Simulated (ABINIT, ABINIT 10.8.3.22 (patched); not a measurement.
**TlBr (Pm-3m): one start, several treatments of the self-energy**

How much does the gap of TlBr (Pm-3m) depend on the approximation to the self-energy?

Method: PBE and many-body steps on it, plane waves, in ABINIT 10.8.3.22 (patched build).

**1. The structure**

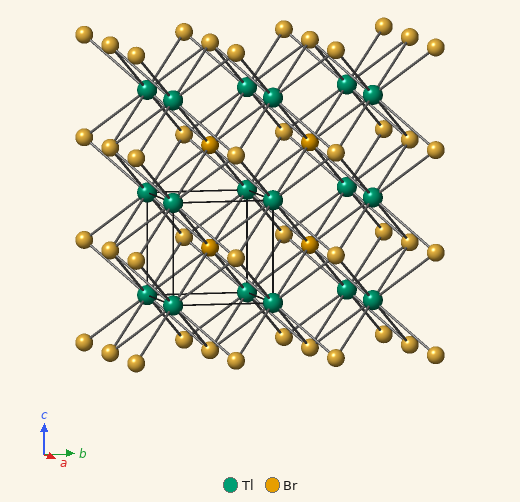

Start, viewed slightly off an axis; thallium teal, bromine orange. 1×2×2 cells are drawn. Some periodic images of atoms are drawn too.

The cell and positions come from the Crystallography Open Database and are kept as given unless a step says otherwise. Spin-orbit coupling is left out unless a step names it.

**2. Empty states on the mesh, 2×2×2 mesh, 61 bands**

This step: ABINIT 10.8.3.22 (patched build); DFT, PBE, plane waves, norm-conserving pseudopotentials.

The sums over transitions need many empty states on a uniform mesh; this step solves for them.

Input file run.abi:

```
acell 3*1.0 Angstrom
rprim 
  3.980000000000 0.000000000000 0.000000000000
  0.000000000000 3.980000000000 0.000000000000
  0.000000000000 0.000000000000 3.980000000000
ntypat 2
znucl 81 35
natom 2
typat 1 2
xred 
  0.000000000000 0.000000000000 0.000000000000
  0.500000000000 0.500000000000 0.500000000000
pp_dirpath "pseudos"
pseudos "Tl.upf, Br.upf"
ecut 27
ngkpt 2 2 2
nshiftk 1
shiftk 0 0 0
kptopt 1
chksymbreak 0
iscf -2
irdden 1
istwfk *1
nband 61
nbdbuf 4
tolwfr 1e-09
nstep 60
prtvol 0
indata_prefix "in"
outdata_prefix "out"
tmpdata_prefix "tmp"
```

On the command line:

```sh
$ abinit run.abi > log
```

Numbers of over 12 decimals in the logs are rounded to 6 here.

What it wrote:

```text
.Version 10.8.3.22 of ABINIT. v10.8.2 released Aug 2026.

 Symmetries : space group Pm -3 m (#221); Bravais cP (primitive cubic)
[... echo of the input left out ...]
== DATASET  1 ==================================================================
-   mpi_nproc: 1, omp_nthreads: -1 (-1 if OMP is not activated)

--- !DatasetInfo
iteration_state: {dtset: 1, }
dimensions: {natom: 2, nkpt: 4, mband: 61, nsppol: 1, nspinor: 1, nspden: 1, mpw: 2897, }
cutoff_energies: {ecut:  27.0, pawecutdg:  -1.0, }
[...]
1.37017    1.38484    1.38484    1.38484    1.46491    1.46491    1.46491    1.57015
   1.57015    1.57015    1.57638    1.61121    1.61121    1.63351    1.63351    1.63351
   1.66555    1.66555    1.73556    1.73556    1.73573
 prteigrs : prtvol=0 or 1, do not print more k-points.

== END DATASET(S) ==============================================================
================================================================================

 -outvars: echo values of variables after computation  --------
            nband          61
             nkpt           4
          spgroup         221
 [... the other variables as echoed above ...]

 Calculation completed.
```

The job ended after 13 s (1 MPI rank of Arm Neoverse V2, shared host; peak memory 0.07 GiB).

This step gave:

```yaml
gap: 1.863 eV
k_of_the_valence_top: 0.5, 0, 0
k_of_the_conduction_bottom: 0.5, 0, 0
least_direct_gap: 1.863 eV
k_points_computed: 4
lowest_point_of_the_top_converged_band_above_the_valence_top: 41.92 eV
```

On this mesh the gap is 1.863 eV.

The density comes from a self-consistent run that is not shown.

**3. Screening, 2×2×2 mesh, 57 bands, screening to 122.5 eV**

The RPA dielectric matrix is built and inverted for each q.

This step: RPA screening on PBE, plane waves, norm-conserving pseudopotentials.

Changes to run.abi since step 2:

```diff
@@ -20,10 +20,11 @@
 chksymbreak 0
-iscf -2
-irdden 1
 istwfk *1
-nband 61
-nbdbuf 4
-tolwfr 1e-09
-nstep 60
-prtvol 0
+occopt 1
+irdwfk 1
+optdriver 3
+nband 57
+ecuteps 4.5
+inclvkb 2
+awtr 1
+symchi 1
 indata_prefix "in"
```

On the command line:

```sh
$ abinit run.abi > log
```

What it wrote:

```text
.Version 10.8.3.22 of ABINIT. v10.8.2 released Aug 2026.

 Symmetries : space group Pm -3 m (#221); Bravais cP (primitive cubic)
[... echo of the input left out ...]
== DATASET  1 ==================================================================
-   mpi_nproc: 1, omp_nthreads: -1 (-1 if OMP is not activated)

--- !DatasetInfo
iteration_state: {dtset: 1, }
dimensions: {natom: 2, nkpt: 4, mband: 57, nsppol: 1, nspinor: 1, nspden: 1, mpw: 2897, }
cutoff_energies: {ecut:  27.0, pawecutdg:  -1.0, }
electrons: {nelect:   2.00000000E+01, charge:   0.00000000E+00, occopt:   1.00000000E+00, tsmear:   1.00000000E-02, }

 SCREENING: Calculation of the susceptibility and dielectric matrices

 Based on a program developped by R.W. Godby, V. Olevano, G. Onida, and L. Reining.
 Incorporated in ABINIT by V. Olevano, G.-M. Rignanese, and M. Torrent.
.Using double precision arithmetic ; gwpc =  8

[... cell and pseudopotentials left out ...]
--------------------------------------------------------------------------------

 ==== K-mesh for the wavefunctions ====
 Number of points in the irreducible wedge :     4
[... list of points left out ...]
 Together with 48 symmetry operations and time-reversal symmetry
 yields     8 points in the full Brillouin Zone.

 ==== Q-mesh for the screening function ====
 Number of points in the irreducible wedge :     4
[... list of points left out ...]
 Together with 48 symmetry operations and time-reversal symmetry
 yields     8 points in the full Brillouin Zone.

 setmesh: FFT mesh size selected  =    25x   25x   25
          total number of points  =        15625

 vcoul_init : cutoff-mode = AUXILIARY_FUNCTION
 q-points for optical limit:   1
     1)      0.000010    0.000020    0.000030

- screening: taking advantage of time-reversal symmetry
- Maximum band index for partially occupied states nbvw = 10
- Remaining bands to be divided among processors   nbcw = 47
- Number of bands treated by each node ~47

 Number of electrons calculated from density =   20.0000; Expected =   20.0000
 average of density, n =  0.047009
 r_s =    1.7189
 omega_plasma =   20.9145 [eV]

 calculating chi0 at frequencies [eV] :
  1    0.000000E+00    0.000000E+00
  2    0.000000E+00    2.091451E+01

--------------------------------------------------------------------------------
  q-point number  1        q = ( 0.000000, 0.000000, 0.000000) [r.l.u.]
--------------------------------------------------------------------------------
[... chi0 elements left out ...]
 For q-point:  0.000010 0.000020 0.000030
  dielectric constant =  15.9757
  dielectric constant without local fields =  18.1779

  Average fulfillment of the sum rule on Im[epsilon] for q-point    1 :     67.55  [%]
[... wings left out ...]
  q-point number  2        q = ( 0.500000, 0.000000, 0.000000) [r.l.u.]
--------------------------------------------------------------------------------
[... chi0 elements left out ...]
  Average fulfillment of the sum rule on Im[epsilon] for q-point    2 :     86.43  [%]

 [... 2 further q-points ...]
```

It took 4.8 s on 1 MPI rank; peak memory 0.13 GiB.

This step gave:

```
ε∞ with local fields, on this mesh, along the program's q direction : 15.98
the same without local fields                                       : 18.18
plasma frequency                                                    : 20.91 eV
plane waves in the screening matrix                                 : 179
```

Local fields lower ε∞ by 12 %. On a Γ-centred mesh this coarse the value itself is usually too large, while a short band sum pulls it down.

**4. G0W0, Godby-Needs plasmon pole**

The self-energy is evaluated for the states that the input lists, and the levels follow from it, in one-shot runs by the linearised quasiparticle equation.

This step: G0W0 on PBE, plane waves, norm-conserving pseudopotentials.

Changes to run.abi since step 3:

```diff
@@ -23,8 +23,17 @@
 irdwfk 1
-optdriver 3
+optdriver 4
 nband 57
+gwcalctyp 0
+ecutsigx 27
+symsigma 1
+nkptgw 2
+kptgw 
+  0.5000000000 0.0000000000 0.0000000000
+  0.0000000000 0.0000000000 0.0000000000
+bdgw 
+  8 13
+  8 12
 ecuteps 4.5
-inclvkb 2
-awtr 1
-symchi 1
+irdscr 1
+ppmodel 1
 indata_prefix "in"
```

On the command line:

```sh
$ abinit run.abi > log
```

What it wrote:

```text
.Version 10.8.3.22 of ABINIT. v10.8.2 released Aug 2026.

 Symmetries : space group Pm -3 m (#221); Bravais cP (primitive cubic)
[... echo of the input left out ...]
== DATASET  1 ==================================================================
-   mpi_nproc: 1, omp_nthreads: -1 (-1 if OMP is not activated)

--- !DatasetInfo
iteration_state: {dtset: 1, }
dimensions: {natom: 2, nkpt: 4, mband: 57, nsppol: 1, nspinor: 1, nspden: 1, mpw: 2897, }
cutoff_energies: {ecut:  27.0, pawecutdg:  -1.0, }
electrons: {nelect:   2.00000000E+01, charge:   0.00000000E+00, occopt:   1.00000000E+00, tsmear:   1.00000000E-02, }

 SIGMA: Calculation of the GW corrections

 Based on a program developped by R.W. Godby, V. Olevano, G. Onida, and L. Reining.
 Incorporated in ABINIT by V. Olevano, G.-M. Rignanese, and M. Torrent.
.Using double precision arithmetic ; gwpc =  8

[... cell and pseudopotentials left out ...]
--------------------------------------------------------------------------------

 ==== K-mesh for the wavefunctions ====
 Number of points in the irreducible wedge :     4
[... list of points left out ...]
 Together with 48 symmetry operations and time-reversal symmetry
 yields     8 points in the full Brillouin Zone.

 ==== Q-mesh for screening function ====
 Number of points in the irreducible wedge :     4
[... list of points left out ...]
 Together with 48 symmetry operations and time-reversal symmetry
 yields     8 points in the full Brillouin Zone.

 vcoul_init : cutoff-mode = AUXILIARY_FUNCTION
 q-points for optical limit:   1
     1)      0.000010    0.000020    0.000030
 setmesh: FFT mesh size selected  =    36x   36x   36
          total number of points  =        46656

 Number of electrons calculated from density =   20.0000; Expected =   20.0000
 average of density, n =  0.047009
 r_s =    1.7189
 omega_plasma =   20.9145 [eV]

 === KS Band Gaps ===
  >>>> For spin  1
   Minimum direct gap =   1.8632 [eV], located at k-point      :   0.5000  0.0000  0.0000
   Fundamental gap    =   1.8632 [eV], Top of valence bands at :   0.5000  0.0000  0.0000
                                       Bottom of conduction at :   0.5000  0.0000  0.0000
 SIGMA fundamental parameters:
 PLASMON POLE MODEL  1
 number of plane-waves for SigmaX                 2897
 number of plane-waves for SigmaC and W            179
 number of plane-waves for wavefunctions          2897
 number of bands                                    57
 number of independent spin polarizations            1
 number of spinorial components                      1
 number of k-points in IBZ                           4
 number of q-points in IBZ                           4
 number of symmetry operations                      48
 number of k-points in BZ                            8
 number of q-points in BZ                            8
 number of frequencies for dSigma/dE                 9
 frequency step for dSigma/dE [eV]                0.25
 number of omega for Sigma on real axis              0
 max omega for Sigma on real axis  [eV]           0.00
 zcut for avoiding poles [eV]                     0.10

 EPSILON^-1 parameters (SCR file):
 dimension of the eps^-1 matrix on file            179
 dimension of the eps^-1 matrix used               179
 number of plane-waves for wavefunctions          2897
 number of bands                                    57
 number of q-points in IBZ                           4
 number of frequencies                               2
 number of real frequencies                          1
 number of imag frequencies                          1

 matrix elements of self-energy operator (all in [eV])

 Perturbative Calculation

--- !SelfEnergy_ee
iteration_state: {dtset: 1, }
kpoint     : [   0.500,    0.000,    0.000, ]
spin       : 1
KS_gap     :    1.863
QP_gap     :    2.362
Delta_QP_KS:    0.499
data: !SigmaeeData |
     Band     E0 <VxcDFT>   SigX SigC(E0)      Z dSigC/dE  Sig(E)    E-E0       E
        8   1.391 -13.101 -16.613   3.221   0.780  -0.282 -13.328  -0.227   1.164
        9   1.391 -13.101 -16.613   3.221   0.780  -0.282 -13.328  -0.227   1.164
       10   2.190 -13.375 -15.870   2.128   0.792  -0.262 -13.666  -0.290   1.900
       11   4.053  -8.537  -5.207  -3.074   0.815  -0.227  -8.328   0.209   4.262
       12   7.964  -9.384  -5.600  -3.263   0.811  -0.233  -8.962   0.422   8.386
       13   7.964  -9.384  -5.600  -3.263   0.811  -0.233  -8.962   0.422   8.386

--- !SelfEnergy_ee
iteration_state: {dtset: 1, }
kpoint     : [   0.000,    0.000,    0.000, ]
spin       : 1
KS_gap     :    8.318
QP_gap     :    9.137
Delta_QP_KS:    0.819
data: !SigmaeeData |
     Band     E0 <VxcDFT>   SigX SigC(E0)      Z dSigC/dE  Sig(E)    E-E0       E
        8   0.893 -12.426 -16.077   3.221   0.778  -0.286 -12.760  -0.335   0.558
        9   0.893 -12.426 -16.077   3.221   0.778  -0.286 -12.760  -0.335   0.558
       10   0.893 -12.426 -16.077   3.221   0.778  -0.286 -12.760  -0.335   0.558
       11   9.211  -7.982  -3.334  -4.049   0.809  -0.236  -7.497   0.485   9.695
       12   9.211  -7.982  -3.334  -4.049   0.809  -0.236  -7.497   0.485   9.695

== END DATASET(S) ==============================================================
================================================================================

 -outvars: echo values of variables after computation  --------
           etotal      0.0000000000E+00
            nband          57
             nkpt           4
          spgroup         221
 [... the other variables as echoed above ...]

 Calculation completed.
```

Run time: 6 s. Hardware: 1 MPI rank; peak memory 0.14 GiB.

This step gave:

```
G0W0 gap on the points computed              : 2.362 eV
starting gap on the mesh                     : 1.863 eV
k of the valence top                         : 0.5, 0, 0
k of the conduction bottom                   : 0.5, 0, 0
Z at the valence top                         : 0.792
Z at the conduction bottom                   : 0.815
least direct G0W0 gap on the computed points : 2.362 eV
```

The gap on the mesh goes from 1.86 eV to 2.36 eV, a correction of +0.50 eV.

**5. G0W0, Hybertsen-Louie plasmon pole**

Changes to run.abi since step 4:

```diff
@@ -37,3 +37,3 @@
 irdscr 1
-ppmodel 1
+ppmodel 2
 indata_prefix "in"
```

On the command line:

```sh
$ abinit run.abi > log
```

What it wrote:

```text
.Version 10.8.3.22 of ABINIT. v10.8.2 released Aug 2026.

 Symmetries : space group Pm -3 m (#221); Bravais cP (primitive cubic)
[... echo of the input left out ...]
== DATASET  1 ==================================================================
-   mpi_nproc: 1, omp_nthreads: -1 (-1 if OMP is not activated)

--- !DatasetInfo
iteration_state: {dtset: 1, }
dimensions: {natom: 2, nkpt: 4, mband: 57, nsppol: 1, nspinor: 1, nspden: 1, mpw: 2897, }
cutoff_energies: {ecut:  27.0, pawecutdg:  -1.0, }
electrons: {nelect:   2.00000000E+01, charge:   0.00000000E+00, occopt:   1.00000000E+00, tsmear:   1.00000000E-02, }

 SIGMA: Calculation of the GW corrections

 Based on a program developped by R.W. Godby, V. Olevano, G. Onida, and L. Reining.
 Incorporated in ABINIT by V. Olevano, G.-M. Rignanese, and M. Torrent.
.Using double precision arithmetic ; gwpc =  8

[... cell and pseudopotentials left out ...]
--------------------------------------------------------------------------------

 ==== K-mesh for the wavefunctions ====
 Number of points in the irreducible wedge :     4
[... list of points left out ...]
 Together with 48 symmetry operations and time-reversal symmetry
 yields     8 points in the full Brillouin Zone.

 ==== Q-mesh for screening function ====
 Number of points in the irreducible wedge :     4
[... list of points left out ...]
 Together with 48 symmetry operations and time-reversal symmetry
 yields     8 points in the full Brillouin Zone.

 vcoul_init : cutoff-mode = AUXILIARY_FUNCTION
 q-points for optical limit:   1
     1)      0.000010    0.000020    0.000030
 setmesh: FFT mesh size selected  =    36x   36x   36
          total number of points  =        46656

 Number of electrons calculated from density =   20.0000; Expected =   20.0000
[...]
number of omega for Sigma on real axis              0
 max omega for Sigma on real axis  [eV]           0.00
 zcut for avoiding poles [eV]                     0.10

 EPSILON^-1 parameters (SCR file):
 dimension of the eps^-1 matrix on file            179
 dimension of the eps^-1 matrix used               179
 number of plane-waves for wavefunctions          2897
 number of bands                                    57
 number of q-points in IBZ                           4
 number of frequencies                               2
 number of real frequencies                          1
 number of imag frequencies                          1

 matrix elements of self-energy operator (all in [eV])

 Perturbative Calculation

--- !SelfEnergy_ee
iteration_state: {dtset: 1, }
kpoint     : [   0.500,    0.000,    0.000, ]
spin       : 1
KS_gap     :    1.863
QP_gap     :    2.360
Delta_QP_KS:    0.497
data: !SigmaeeData |
     Band     E0 <VxcDFT>   SigX SigC(E0)      Z dSigC/dE  Sig(E)    E-E0       E
        8   1.391 -13.101 -16.613   2.926   0.824  -0.213 -13.584  -0.483   0.908
        9   1.391 -13.101 -16.613   2.926   0.824  -0.213 -13.584  -0.483   0.908
       10   2.190 -13.375 -15.870   1.928   0.830  -0.205 -13.845  -0.470   1.720
[...]
--- !SelfEnergy_ee
iteration_state: {dtset: 1, }
kpoint     : [   0.000,    0.000,    0.000, ]
spin       : 1
KS_gap     :    8.318
QP_gap     :    9.313
Delta_QP_KS:    0.995
data: !SigmaeeData |
     Band     E0 <VxcDFT>   SigX SigC(E0)      Z dSigC/dE  Sig(E)    E-E0       E
[...]
11   9.211  -7.982  -3.334  -4.177   0.843  -0.186  -7.585   0.397   9.608
       12   9.211  -7.982  -3.334  -4.177   0.843  -0.186  -7.585   0.397   9.608

== END DATASET(S) ==============================================================
================================================================================

 -outvars: echo values of variables after computation  --------
           etotal      0.0000000000E+00
            nband          57
             nkpt           4
          spgroup         221
 [... the other variables as echoed above ...]

 Calculation completed.
```

Run time: 5.8 s. Hardware: 1 MPI rank; peak memory 0.14 GiB.

Numbers from this step:

```yaml
g0w0_gap_on_the_points_computed: 2.361 eV
starting_gap_on_the_mesh: 1.863 eV
k_of_the_valence_top: 0.5, 0, 0
k_of_the_conduction_bottom: 0.5, 0, 0
z_at_the_valence_top: 0.83
z_at_the_conduction_bottom: 0.842
least_direct_g0w0_gap_on_the_computed_points: 2.361 eV
```

Against G0W0 in ABINIT (2×2×2 mesh, 57 bands, screening to 122.5 eV, Godby-Needs plasmon pole), the gap moves by −0.001 eV.

**6. G0W0, von der Linden-Horsch plasmon pole**

Changes to run.abi since step 5:

```diff
@@ -37,3 +37,3 @@
 irdscr 1
-ppmodel 2
+ppmodel 3
 indata_prefix "in"
```

On the command line:

```sh
$ abinit run.abi > log
```

What it wrote:

```text
.Version 10.8.3.22 of ABINIT. v10.8.2 released Aug 2026.

 Symmetries : space group Pm -3 m (#221); Bravais cP (primitive cubic)
[... echo of the input left out ...]
== DATASET  1 ==================================================================
-   mpi_nproc: 1, omp_nthreads: -1 (-1 if OMP is not activated)

--- !DatasetInfo
iteration_state: {dtset: 1, }
dimensions: {natom: 2, nkpt: 4, mband: 57, nsppol: 1, nspinor: 1, nspden: 1, mpw: 2897, }
cutoff_energies: {ecut:  27.0, pawecutdg:  -1.0, }
[...]
Band     E0 <VxcDFT>   SigX SigC(E0)      Z dSigC/dE  Sig(E)    E-E0       E
[...]
11   9.211  -7.982  -3.334  -4.255   0.857  -0.167  -7.645   0.337   9.547
       12   9.211  -7.982  -3.334  -4.255   0.857  -0.167  -7.645   0.337   9.547

== END DATASET(S) ==============================================================
================================================================================

 -outvars: echo values of variables after computation  --------
           etotal      0.0000000000E+00
            nband          57
             nkpt           4
          spgroup         221
 [... the other variables as echoed above ...]

 Calculation completed.
```

Wall time 3.4 s (1 MPI rank); peak memory 0.14 GiB.

Numbers from this step:

```yaml
g0w0_gap_on_the_points_computed: 2.363 eV
starting_gap_on_the_mesh: 1.863 eV
k_of_the_valence_top: 0.5, 0, 0
k_of_the_conduction_bottom: 0.5, 0, 0
least_direct_g0w0_gap_on_the_computed_points: 2.363 eV
```

Against G0W0 in ABINIT (2×2×2 mesh, 57 bands, screening to 122.5 eV, Godby-Needs plasmon pole), the gap moves by +0.001 eV.

[end of part 1 of 3]

[Paths, hosts, dates, memory and timing lines, banners, echoed tables and standing remarks are left out of the program output.]

[Logs are printed without paths, hosts, clocks, repeated set-up lines and the standing remarks that a program may print on its own settings, such as how far it seeks lower states.]

[Runs of the session that timed out or met a known fault of the program may be left out.]

[Hosts, paths, dates, database ids (printed as entryN), source tags and the programs' standing remarks are cut or masked in the printed files.]

[G0W0 gaps are taken among the corrected bands and points alone; a level outside them can change the order at an edge.]

[Where the unnamed code stands beside ABINIT at settings called matched, ABINIT's density can come from a denser mesh and the files from another edition; pairs whose starting gaps differed by over 0.03 eV were left out, so agreement reads better than it is.]
